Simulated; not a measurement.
# Ta interstitial in Ta₃N₅: how the atoms around it move

A Ta interstitial in Ta₃N₅, a crystal with space group Cmcm: charge state +4, in a supercell of 65 atoms whose total spin moment was set to 1 μB. The atoms were relaxed with PBEsol.

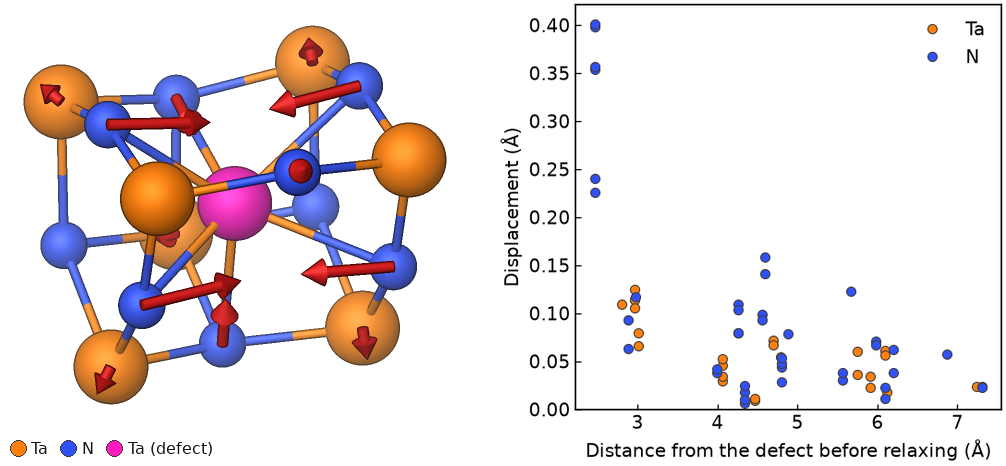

Left: the surroundings of the defect before relaxing, with arrows 4 times as long as the displacements. Right: how far each other atom moves.

The nearest neighbours of the Ta atom are six N. Their distance from it shrinks from 2.47 to 2.19 Å on average. They don't all do so alike: afterwards they lie between 2.16 and 2.23 Å away. The largest displacement of another atom is 0.40 Å; beyond 3.9 Å, half the shortest distance between a defect and its periodic image, no atom moves by more than 0.16 Å.

Run time: 2.2 min on 4 threads of Arm Neoverse V2, shared host (relaxation of atoms, PBEsol, spin-polarised, Ta5N8, 65 atoms, charge +4, k-mesh 1×1×1, cutoff 420 eV).
